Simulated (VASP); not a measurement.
# How the atoms sit in LuRh₂Si₂

LuRh₂Si₂ in the tetragonal space group I4/mmm, a = 4.011 Å and c = 9.855 Å. This is the relaxed structure, by rev-vdW-DF2 in VASP.

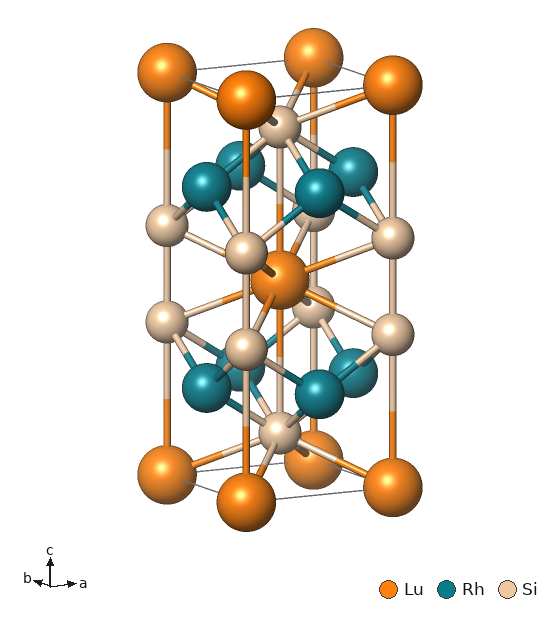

An atom on a face belongs half to this cell, one on an edge a quarter and one at a corner an eighth, since the neighbouring cells share it. That gives:

| element | place | drawn | share of each | atoms |
| --- | --- | --- | --- | --- |
| Lu | at a corner | 8 | 1/8 | 1 |
| Lu | inside | 1 | 1 | 1 |
| Rh | on a face | 8 | 1/2 | 4 |
| Si | on an edge | 8 | 1/4 | 2 |
| Si | inside | 2 | 1 | 2 |

So the cell holds 2 Lu, 4 Rh and 4 Si, which is two formula units of LuRh₂Si₂.

Its volume is 158.53 Å³ and the atoms in it weigh 873.90 u, so the density is 873.90 × 1.6605 / 158.53 = 9.15 g/cm³.

Measured cost: 7.1 min on 8 MPI ranks of Intel Xeon 6975P-C (Granite Rapids), shared host (VASP, cell relaxation, rev-vdW-DF2, LuSi2Rh2, 5 atoms, k-mesh 8×8×8, cutoff 450 eV).
